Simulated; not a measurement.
# Density of states of Li₂O

Li₂O (space group Fm3̄m, No. 225), with a = 4.610 Å. A PBE calculation by the program (a plane-wave cutoff of 420 eV and 10 × 10 × 10 k-points); the density of states was taken on 18 × 18 × 18 k-points. Zero is the top of the valence band. Much of the empty weight without a curve is what the projection leaves unassigned; the run counts them as Li 2p, though other empty shells have a part in them.

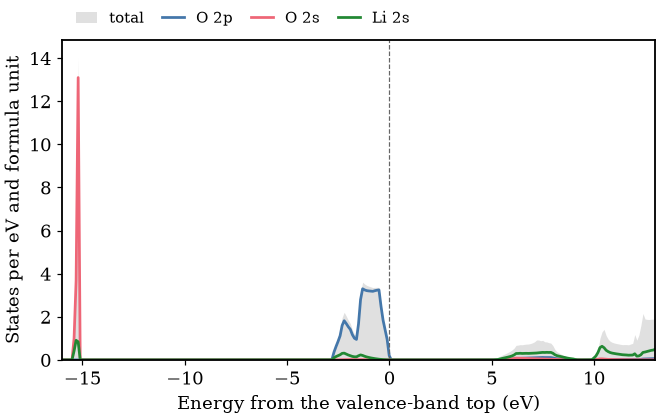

The uppermost 1 eV of the filled states is almost purely O 2p (96 %). The gap is 5.0 eV wide. The highest peak of filled states in the plot, at about −15.2 eV, is mainly O 2s (89 %) with Li 2s (11 %). The filled states in the plot form two groups, 12.5 eV from each other: 6 electrons per formula unit between −2.7 and 0.0 eV (O 2p leads) and 2 electrons per formula unit between −15.4 and −15.2 eV (O 2s leads).

PBE as a rule gives too small a gap.

The run (SCF, bands and DOS, PBE, Li2O, 3 atoms, k-mesh 10×10×10, cutoff 420 eV, dense mesh 18×18×18) took 2.2 s on 4 threads of Arm Neoverse N1, shared host.
